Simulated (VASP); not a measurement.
# Band structure of InSe

InSe, hexagonal, space group P6₃/mmc (No. 194), a = 4.027 Å and c = 17.197 Å. The plot shows bands computed with SCAN in VASP (8 × 8 × 2 k-points). Dots are the computed points. Zero is the top of the valence band.

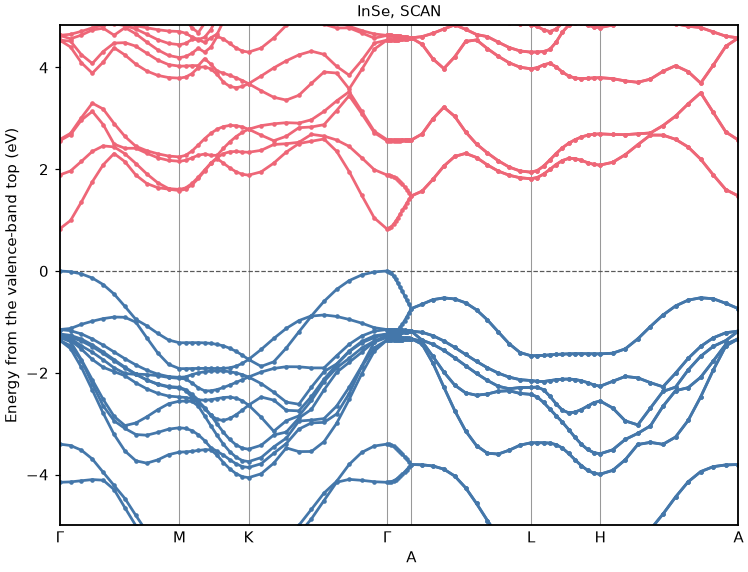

## Read from the plot

1. Where on the path does the valence band peak?
2. Where is the bottom of the conduction band?
3. Is the gap on this path direct, and how large is it?

## Answers

1. At Γ.
2. At Γ.
3. Direct, 0.83 eV.

Spin–orbit coupling is left out; with In in the crystal it would split and shift some of these bands, gaps included. The run says nothing on whether this crystal structure is the stable one.

Run time: 7.6 min on 4 MPI ranks of Intel Xeon 6975P-C (Granite Rapids), shared host (VASP, SCF and bands, SCAN, InSe, 8 atoms, k-mesh 8×8×2, cutoff 400 eV).
